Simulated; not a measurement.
# Structure of OsSe₂

OsSe₂ in the cubic space group Pa3̄, a = 5.937 Å. Cell and atoms were relaxed with PBEsol.

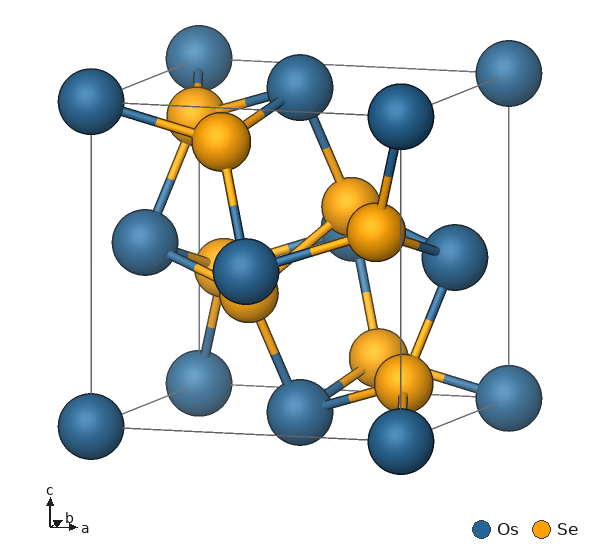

An atom on a face belongs half to this cell, one on an edge a quarter and one at a corner an eighth, since the neighbouring cells share it. That gives:

```
element        place  drawn  share of each  atoms
     Os  at a corner      8            1/8      1
     Os    on a face      6            1/2      3
     Se       inside      8              1      8
```

So the cell holds 4 Os and 8 Se, which is four formula units of OsSe₂.

Its volume is 209.22 Å³ and the atoms in it weigh 1392.69 u, so the density is 1392.69 × 1.6605 / 209.22 = 11.05 g/cm³.

Measured cost: 55 s on 4 threads of Arm Neoverse V1, shared host (cell relaxation, PBEsol, OsSe2, 12 atoms, k-mesh 6×6×6, cutoff 420 eV).
